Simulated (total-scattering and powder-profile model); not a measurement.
# How far must one measure? G(r) of V₃PN and the range of Q

V₃PN (space group Cmcm, No. 63), a = 3.104 Å, b = 9.662 Å and c = 7.352 Å (computed by DFT). G(r) was computed from the structure for X-rays, with the data cut at Q = 8, 25 and 35 Å⁻¹.

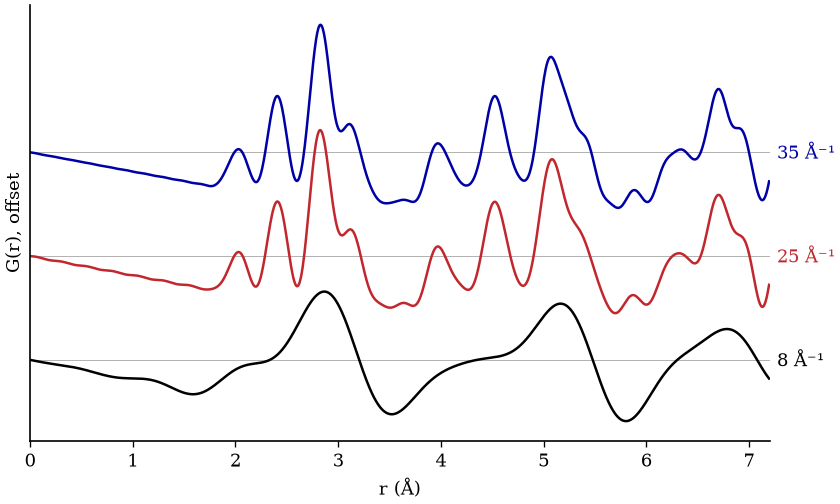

Two distances can be told apart only if they differ by about π/Q_max, which is 0.39 Å at 8 Å⁻¹ and 0.09 Å at 35 Å⁻¹. V–N at 2.02 Å and V–P at 2.41 Å, two peaks with the longest range of data, run together with the shortest. Thermal motion sets another limit: the pairs at the first distance alone give a peak about 0.16 Å wide, however far the data go. The cut also leaves ripples around every peak, with a period of about 2π/Q_max, 0.79 Å in the lowest curve. They are no distances, though they look like small peaks. Whether V₃PN takes this structure at room conditions isn't tested here.
